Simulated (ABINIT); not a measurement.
# Ag2S (P2_1/c): changed settings of a GW run in ABINIT

Aim: change inputs of a GW run on Ag2S (P2_1/c) and see what moves.

Main program and level: ABINIT 10.8.3; LDA and many-body steps on it, plane waves.

**1. Set-up**

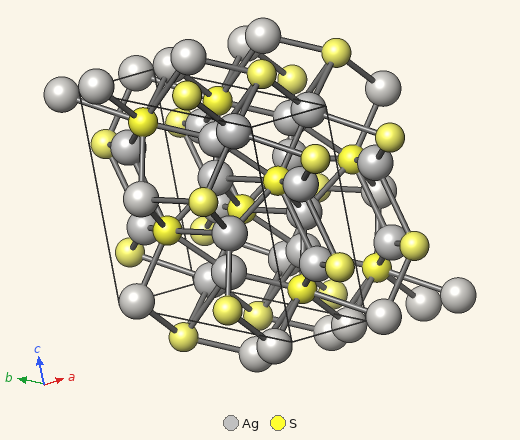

The cell as given, from a free direction (silver light grey, sulfur yellow). 2×1×1 cells are drawn. Some periodic images of atoms are drawn too.

Structure file:

```cif
data_structure
_symmetry_space_group_name_H-M 'P 1'
_symmetry_Int_Tables_number 1
_cell_length_a 4.2310
_cell_length_b 6.9300
_cell_length_c 8.2904
_cell_angle_alpha 90.000
_cell_angle_beta 110.698
_cell_angle_gamma 90.000
_cell_volume 227.39
loop_
_atom_site_label
_atom_site_type_symbol
_atom_site_fract_x
_atom_site_fract_y
_atom_site_fract_z
_atom_site_occupancy
Ag1 Ag 0.45620 0.98310 0.69250 1
Ag2 Ag 0.54380 0.48310 0.80750 1
Ag3 Ag 0.54380 0.01690 0.30750 1
Ag4 Ag 0.45620 0.51690 0.19250 1
Ag5 Ag 0.85350 0.67870 0.56380 1
Ag6 Ag 0.14650 0.17870 0.93620 1
Ag7 Ag 0.14650 0.32130 0.43620 1
Ag8 Ag 0.85350 0.82130 0.06380 1
S9 S 0.23880 0.76200 0.86940 1
S10 S 0.76120 0.26200 0.63060 1
S11 S 0.76120 0.23800 0.13060 1
S12 S 0.23880 0.73800 0.36940 1
```

The cell and positions come from the Crystallography Open Database and are kept as given unless a step says otherwise.

**2. Screening, 2×1×1 mesh, 164 bands, screening to 87.1 eV**

This step: ABINIT 10.8.3; RPA screening on LDA, plane waves, norm-conserving pseudopotentials.

The RPA dielectric matrix is built and inverted for each q.

Contents of run.abi:

```
acell 3*1.0 Angstrom
rprim 
  4.231000000000 0.000000000000 0.000000000000
  0.000000000000 6.930000000000 -0.000000000000
  -2.930223643900 -0.000000000000 7.755264427900
ntypat 2
znucl 47 16
natom 12
typat 1 1 1 1 1 1 1 1 2 2 2 2
xred 
  0.456200000000 0.983100000000 0.692500000000
  0.543800000000 0.483100000000 0.807500000000
  0.543800000000 0.016900000000 0.307500000000
  0.456200000000 0.516900000000 0.192500000000
  0.853500000000 0.678700000000 0.563800000000
  0.146500000000 0.178700000000 0.936200000000
  0.146500000000 0.321300000000 0.436200000000
  0.853500000000 0.821300000000 0.063800000000
  0.238800000000 0.762000000000 0.869400000000
  0.761200000000 0.262000000000 0.630600000000
  0.761200000000 0.238000000000 0.130600000000
  0.238800000000 0.738000000000 0.369400000000
pp_dirpath "pseudos"
pseudos "Ag.upf, S.upf"
ecut 39
ngkpt 2 1 1
nshiftk 1
shiftk 0 0 0
kptopt 1
chksymbreak 0
istwfk *1
occopt 1
irdwfk 1
optdriver 3
nband 164
ecuteps 3.2
inclvkb 2
awtr 1
symchi 1
indata_prefix "in"
outdata_prefix "out"
tmpdata_prefix "tmp"
```

The run is started by

```sh
OMP_NUM_THREADS=1 mpirun -n 16 abinit run.abi > log
```

Log:

```text
.Version 10.8.3 of ABINIT. v10.8.2 released Aug 2026.

 Symmetries : space group P2_1/c (# 14); Bravais mP (primitive monocl.)
[... echo of the input left out ...]
== DATASET  1 ==================================================================
-   mpi_nproc: 16, omp_nthreads: 1 (-1 if OMP is not activated)

--- !DatasetInfo
iteration_state: {dtset: 1, }
dimensions: {natom: 12, nkpt: 2, mband: 164, nsppol: 1, nspinor: 1, nspden: 1, mpw: 17838, }
cutoff_energies: {ecut:  39.0, pawecutdg:  -1.0, }
electrons: {nelect:   1.76000000E+02, charge:   0.00000000E+00, occopt:   1.00000000E+00, tsmear:   1.00000000E-02, }

 SCREENING: Calculation of the susceptibility and dielectric matrices

 Based on a program developped by R.W. Godby, V. Olevano, G. Onida, and L. Reining.
 Incorporated in ABINIT by V. Olevano, G.-M. Rignanese, and M. Torrent.
.Using double precision arithmetic ; gwpc =  8

[... cell and pseudopotentials left out ...]
--------------------------------------------------------------------------------

 ==== K-mesh for the wavefunctions ====
 Number of points in the irreducible wedge :     2
[... list of points left out ...]
 Together with  4 symmetry operations and time-reversal symmetry
 yields     2 points in the full Brillouin Zone.

 ==== Q-mesh for the screening function ====
 Number of points in the irreducible wedge :     2
[... list of points left out ...]
 Together with  4 symmetry operations and time-reversal symmetry
 yields     2 points in the full Brillouin Zone.

 setmesh: FFT mesh size selected  =    27x   48x   54
          total number of points  =        69984

 vcoul_init : cutoff-mode = AUXILIARY_FUNCTION
 q-points for optical limit:   1
     1)      0.000010    0.000020    0.000030

- screening: taking advantage of time-reversal symmetry
- Maximum band index for partially occupied states nbvw = 88
- Remaining bands to be divided among processors   nbcw = 76
- Number of bands treated by each node ~4

 Number of electrons calculated from density =  176.0000; Expected =  176.0000
 average of density, n =  0.114695
 r_s =    1.2768
 omega_plasma =   32.6683 [eV]

 calculating chi0 at frequencies [eV] :
  1    0.000000E+00    0.000000E+00
  2    0.000000E+00    3.266835E+01

--------------------------------------------------------------------------------
  q-point number  1        q = ( 0.000000, 0.000000, 0.000000) [r.l.u.]
--------------------------------------------------------------------------------
[... chi0 elements left out ...]
 For q-point:  0.000010 0.000020 0.000030
  dielectric constant =  53.9243
  dielectric constant without local fields =  64.1689

  Average fulfillment of the sum rule on Im[epsilon] for q-point    1 :     24.05  [%]
[... wings left out ...]
  q-point number  2        q = ( 0.500000, 0.000000, 0.000000) [r.l.u.]
--------------------------------------------------------------------------------
[... chi0 elements left out ...]
  Average fulfillment of the sum rule on Im[epsilon] for q-point    2 :     24.92  [%]

== END DATASET(S) ==============================================================
================================================================================

 -outvars: echo values of variables after computation  --------
           etotal      0.0000000000E+00
            nband         164
             nkpt           2
          spgroup          14
 [... the other variables as echoed above ...]

 Calculation completed.
```

Elapsed: 58 s, on 16 MPI ranks of Arm Neoverse N1, shared host; peak memory 8.9 GiB.

Numbers from this step:

```
ε∞ with local fields, on this mesh, along the program's q direction : 53.92
the same without local fields                                       : 64.17
plasma frequency                                                    : 32.67 eV
plane waves in the screening matrix                                 : 409
```

Local fields lower ε∞ by 16 %. On a Γ-centred mesh this coarse the value itself is usually too large, while a short band sum pulls it down.

**3. Base**

The self-energy is evaluated for the states that the input lists, and the levels follow from it, in one-shot runs by the linearised quasiparticle equation.

This step: G0W0 on LDA, plane waves, norm-conserving pseudopotentials.

run.abi: that of step 2 with these lines changed.

```diff
@@ -33,8 +33,15 @@
 irdwfk 1
-optdriver 3
+optdriver 4
 nband 164
+gwcalctyp 0
+ecutsigx 39
+symsigma 1
+nkptgw 1
+kptgw 
+  0.0000000000 0.0000000000 0.0000000000
+bdgw 
+  87 90
 ecuteps 3.2
-inclvkb 2
-awtr 1
-symchi 1
+irdscr 1
+ppmodel 1
 indata_prefix "in"
```

Log:

```text
.Version 10.8.3 of ABINIT. v10.8.2 released Aug 2026.

 Symmetries : space group P2_1/c (# 14); Bravais mP (primitive monocl.)
[... echo of the input left out ...]
== DATASET  1 ==================================================================
-   mpi_nproc: 16, omp_nthreads: 1 (-1 if OMP is not activated)

--- !DatasetInfo
iteration_state: {dtset: 1, }
dimensions: {natom: 12, nkpt: 2, mband: 164, nsppol: 1, nspinor: 1, nspden: 1, mpw: 17838, }
cutoff_energies: {ecut:  39.0, pawecutdg:  -1.0, }
electrons: {nelect:   1.76000000E+02, charge:   0.00000000E+00, occopt:   1.00000000E+00, tsmear:   1.00000000E-02, }

 SIGMA: Calculation of the GW corrections

 Based on a program developped by R.W. Godby, V. Olevano, G. Onida, and L. Reining.
 Incorporated in ABINIT by V. Olevano, G.-M. Rignanese, and M. Torrent.
.Using double precision arithmetic ; gwpc =  8

[... cell and pseudopotentials left out ...]
--------------------------------------------------------------------------------

 ==== K-mesh for the wavefunctions ====
 Number of points in the irreducible wedge :     2
[... list of points left out ...]
 Together with  4 symmetry operations and time-reversal symmetry
 yields     2 points in the full Brillouin Zone.

 ==== Q-mesh for screening function ====
 Number of points in the irreducible wedge :     2
[... list of points left out ...]
 Together with  4 symmetry operations and time-reversal symmetry
 yields     2 points in the full Brillouin Zone.

 vcoul_init : cutoff-mode = AUXILIARY_FUNCTION
 q-points for optical limit:   1
     1)      0.000010    0.000020    0.000030
 setmesh: FFT mesh size selected  =    48x   80x   90
          total number of points  =       345600

 Number of electrons calculated from density =  176.0000; Expected =  176.0000
 average of density, n =  0.114695
 r_s =    1.2768
 omega_plasma =   32.6683 [eV]

 === KS Band Gaps ===
  >>>> For spin  1
   Minimum direct gap =   0.5989 [eV], located at k-point      :   0.0000  0.0000  0.0000
   Fundamental gap    =   0.5989 [eV], Top of valence bands at :   0.0000  0.0000  0.0000
                                       Bottom of conduction at :   0.0000  0.0000  0.0000
 SIGMA fundamental parameters:
 PLASMON POLE MODEL  1
 number of plane-waves for SigmaX                17831
 number of plane-waves for SigmaC and W            409
 number of plane-waves for wavefunctions         17831
 number of bands                                   164
 number of independent spin polarizations            1
 number of spinorial components                      1
 number of k-points in IBZ                           2
 number of q-points in IBZ                           2
 number of symmetry operations                       4
 number of k-points in BZ                            2
 number of q-points in BZ                            2
 number of frequencies for dSigma/dE                 9
 frequency step for dSigma/dE [eV]                0.25
 number of omega for Sigma on real axis              0
 max omega for Sigma on real axis  [eV]           0.00
 zcut for avoiding poles [eV]                     0.10

 EPSILON^-1 parameters (SCR file):
 dimension of the eps^-1 matrix on file            409
 dimension of the eps^-1 matrix used               409
 number of plane-waves for wavefunctions         17831
 number of bands                                   164
 number of q-points in IBZ                           2
 number of frequencies                               2
 number of real frequencies                          1
 number of imag frequencies                          1

 matrix elements of self-energy operator (all in [eV])

 Perturbative Calculation

--- !SelfEnergy_ee
iteration_state: {dtset: 1, }
kpoint     : [   0.000,    0.000,    0.000, ]
spin       : 1
KS_gap     :    0.599
QP_gap     :    0.950
Delta_QP_KS:    0.351
data: !SigmaeeData |
     Band     E0 <VxcDFT>   SigX SigC(E0)      Z dSigC/dE  Sig(E)    E-E0       E
       87   7.115 -19.190 -23.179   4.331   0.763  -0.310 -18.929   0.261   7.376
       88   7.206 -18.820 -22.787   4.324   0.764  -0.310 -18.547   0.272   7.478
       89   7.805 -18.418 -15.950  -1.657   0.769  -0.301 -17.794   0.623   8.428
       90   8.089 -13.318  -8.838  -3.320   0.790  -0.265 -12.401   0.917   9.006

== END DATASET(S) ==============================================================
================================================================================

 -outvars: echo values of variables after computation  --------
           etotal      0.0000000000E+00
            nband         164
             nkpt           2
          spgroup          14
 [... the other variables as echoed above ...]

 Calculation completed.
```

Elapsed: 8.2 s, on 16 MPI ranks; peak memory 3.4 GiB; 2.1 min of CPU time.

Numbers from this step:

| Item | Value |
| --- | --- |
| G0W0 gap on the points computed | 0.9500 eV |
| starting gap on the mesh | 0.5989 eV |
| k of the valence top | 0, 0, 0 |
| k of the conduction bottom | 0, 0, 0 |
| Z at the valence top | 0.764 |
| Z at the conduction bottom | 0.769 |
| least direct G0W0 gap on the computed points | 0.9500 eV |

The gap on the mesh goes from 0.60 eV to 0.95 eV, a correction of +0.35 eV.

**4. Scissors in G**

run.abi: that of step 3 with these lines changed.

```diff
@@ -46,2 +46,3 @@
 ppmodel 1
+mbpt_sciss 1.0 eV
 indata_prefix "in"
```

Log:

```text
.Version 10.8.3 of ABINIT. v10.8.2 released Aug 2026.

 Symmetries : space group P2_1/c (# 14); Bravais mP (primitive monocl.)
[... echo of the input left out ...]
== DATASET  1 ==================================================================
-   mpi_nproc: 16, omp_nthreads: 1 (-1 if OMP is not activated)

--- !DatasetInfo
iteration_state: {dtset: 1, }
dimensions: {natom: 12, nkpt: 2, mband: 164, nsppol: 1, nspinor: 1, nspden: 1, mpw: 17838, }
cutoff_energies: {ecut:  39.0, pawecutdg:  -1.0, }
electrons: {nelect:   1.76000000E+02, charge:   0.00000000E+00, occopt:   1.00000000E+00, tsmear:   1.00000000E-02, }

 SIGMA: Calculation of the GW corrections

 Based on a program developped by R.W. Godby, V. Olevano, G. Onida, and L. Reining.
 Incorporated in ABINIT by V. Olevano, G.-M. Rignanese, and M. Torrent.
.Using double precision arithmetic ; gwpc =  8

[... cell and pseudopotentials left out ...]
--------------------------------------------------------------------------------

 ==== K-mesh for the wavefunctions ====
 Number of points in the irreducible wedge :     2
[... list of points left out ...]
 Together with  4 symmetry operations and time-reversal symmetry
 yields     2 points in the full Brillouin Zone.

 ==== Q-mesh for screening function ====
 Number of points in the irreducible wedge :     2
[... list of points left out ...]
 Together with  4 symmetry operations and time-reversal symmetry
 yields     2 points in the full Brillouin Zone.

 vcoul_init : cutoff-mode = AUXILIARY_FUNCTION
 q-points for optical limit:   1
     1)      0.000010    0.000020    0.000030
 setmesh: FFT mesh size selected  =    48x   80x   90
          total number of points  =       345600

 Number of electrons calculated from density =  176.0000; Expected =  176.0000
[...]
number of q-points in IBZ                           2
 number of symmetry operations                       4
 number of k-points in BZ                            2
 number of q-points in BZ                            2
 number of frequencies for dSigma/dE                 9
 frequency step for dSigma/dE [eV]                0.25
 number of omega for Sigma on real axis              0
 max omega for Sigma on real axis  [eV]           0.00
 zcut for avoiding poles [eV]                     0.10
 scissor energy [eV]                              1.00

 EPSILON^-1 parameters (SCR file):
 dimension of the eps^-1 matrix on file            409
 dimension of the eps^-1 matrix used               409
 number of plane-waves for wavefunctions         17831
 number of bands                                   164
 number of q-points in IBZ                           2
 number of frequencies                               2
 number of real frequencies                          1
 number of imag frequencies                          1

 matrix elements of self-energy operator (all in [eV])

 Perturbative Calculation

--- !SelfEnergy_ee
iteration_state: {dtset: 1, }
kpoint     : [   0.000,    0.000,    0.000, ]
spin       : 1
KS_gap     :    0.599
QP_gap     :    1.065
Delta_QP_KS:    0.466
data: !SigmaeeData |
     Band     E0 <VxcDFT>   SigX SigC(E0)      Z dSigC/dE  Sig(E)    E-E0       E
       87   7.115 -19.190 -23.179   4.379   0.765  -0.307 -18.892   0.299   7.414
       88   7.206 -18.820 -22.787   4.371   0.766  -0.306 -18.510   0.309   7.515
       89   7.805 -18.418 -15.950  -1.758   0.774  -0.292 -17.642   0.775   8.580
       90   8.089 -13.318  -8.838  -3.372   0.793  -0.261 -12.232   1.086   9.175

== END DATASET(S) ==============================================================
================================================================================

 -outvars: echo values of variables after computation  --------
           etotal      0.0000000000E+00
            nband         164
             nkpt           2
          spgroup          14
 [... the other variables as echoed above ...]

 Calculation completed.
```

The job ended after 8.4 s (16 MPI ranks; peak memory 3.3 GiB; 2.1 min of CPU time).

Numbers from this step:

```yaml
g0w0_gap_on_the_points_computed: 1.065 eV
starting_gap_on_the_mesh: 0.5989 eV
k_of_the_valence_top: 0, 0, 0
k_of_the_conduction_bottom: 0, 0, 0
z_at_the_valence_top: 0.766
z_at_the_conduction_bottom: 0.774
least_direct_g0w0_gap_on_the_computed_points: 1.065 eV
```

**5. No symmetry in the self-energy**

run.abi: that of step 4 with these lines changed.

```diff
@@ -37,3 +37,3 @@
 ecutsigx 39
-symsigma 1
+symsigma 0
 nkptgw 1
@@ -46,3 +46,2 @@
 ppmodel 1
-mbpt_sciss 1.0 eV
 indata_prefix "in"
```

Log:

```text
.Version 10.8.3 of ABINIT. v10.8.2 released Aug 2026.

 Symmetries : space group P2_1/c (# 14); Bravais mP (primitive monocl.)
[... echo of the input left out ...]
== DATASET  1 ==================================================================
-   mpi_nproc: 16, omp_nthreads: 1 (-1 if OMP is not activated)

--- !DatasetInfo
iteration_state: {dtset: 1, }
dimensions: {natom: 12, nkpt: 2, mband: 164, nsppol: 1, nspinor: 1, nspden: 1, mpw: 17838, }
cutoff_energies: {ecut:  39.0, pawecutdg:  -1.0, }
[...]
88   7.206 -18.820 -22.787   4.324   0.764  -0.310 -18.547   0.272   7.478
       89   7.805 -18.418 -15.950  -1.657   0.769  -0.301 -17.794   0.623   8.428
       90   8.089 -13.318  -8.838  -3.320   0.790  -0.265 -12.401   0.917   9.006

== END DATASET(S) ==============================================================
================================================================================

 -outvars: echo values of variables after computation  --------
           etotal      0.0000000000E+00
            nband         164
             nkpt           2
          spgroup          14
 [... the other variables as echoed above ...]

 Calculation completed.
```

Wall time 8.2 s (16 MPI ranks); peak memory 3.4 GiB.

Numbers from this step:

- G0W0 gap on the points computed: 0.9500 eV
- starting gap on the mesh: 0.5989 eV
- k of the valence top: 0, 0, 0
- k of the conduction bottom: 0, 0, 0
- least direct G0W0 gap on the computed points: 0.9500 eV

Against G0W0 in ABINIT (2×1×1 mesh, 164 bands, screening to 87.1 eV, Godby-Needs plasmon pole), the gap moves by +0.000 eV.

**6. Broadening of the poles**

run.abi: that of step 5 with these lines changed.

```diff
@@ -37,3 +37,3 @@
 ecutsigx 39
-symsigma 0
+symsigma 1
 nkptgw 1
@@ -46,2 +46,3 @@
 ppmodel 1
+zcut 0.01 eV
 indata_prefix "in"
```

Log:

```text
.Version 10.8.3 of ABINIT. v10.8.2 released Aug 2026.

 Symmetries : space group P2_1/c (# 14); Bravais mP (primitive monocl.)
[... echo of the input left out ...]
== DATASET  1 ==================================================================
-   mpi_nproc: 16, omp_nthreads: 1 (-1 if OMP is not activated)

--- !DatasetInfo
iteration_state: {dtset: 1, }
dimensions: {natom: 12, nkpt: 2, mband: 164, nsppol: 1, nspinor: 1, nspden: 1, mpw: 17838, }
cutoff_energies: {ecut:  39.0, pawecutdg:  -1.0, }
[...]
88   7.206 -18.820 -22.787   4.324   0.763  -0.310 -18.547   0.272   7.478
       89   7.805 -18.418 -15.950  -1.657   0.769  -0.301 -17.794   0.623   8.428
       90   8.089 -13.318  -8.838  -3.320   0.790  -0.265 -12.401   0.917   9.006

== END DATASET(S) ==============================================================
================================================================================

 -outvars: echo values of variables after computation  --------
           etotal      0.0000000000E+00
            nband         164
             nkpt           2
          spgroup          14
 [... the other variables as echoed above ...]

 Calculation completed.
```

It took 8.2 s on 16 MPI ranks; peak memory 3.4 GiB; 2.1 min of CPU time.

Numbers from this step:

| Property | Result |
| --- | --- |
| G0W0 gap on the points computed | 0.9500 eV |
| starting gap on the mesh | 0.5989 eV |
| k of the valence top | 0, 0, 0 |
| k of the conduction bottom | 0, 0, 0 |
| least direct G0W0 gap on the computed points | 0.9500 eV |

Against G0W0 in ABINIT (2×1×1 mesh, 164 bands, screening to 87.1 eV, Godby-Needs plasmon pole), the gap moves by +0.000 eV.

[end of part 1 of 2]

[Paths, hosts, dates, memory and timing lines, banners, echoed tables and standing remarks are left out of the program output.]

[Logs are printed without paths, hosts, clocks, repeated set-up lines and the standing remarks that a program may print on its own settings, such as how far it seeks lower states.]

[Runs of the session that timed out or met a known fault of the program may be left out.]

[Hosts, paths, dates, database ids (printed as entryN), source tags and the programs' standing remarks are cut or masked in the printed files.]

[G0W0 gaps are taken among the corrected bands and points alone; a level outside them can change the order at an edge.]

[Where the unnamed code stands beside ABINIT at settings called matched, ABINIT's density can come from a denser mesh and the files from another edition; pairs whose starting gaps differed by over 0.03 eV were left out, so agreement reads better than it is.]
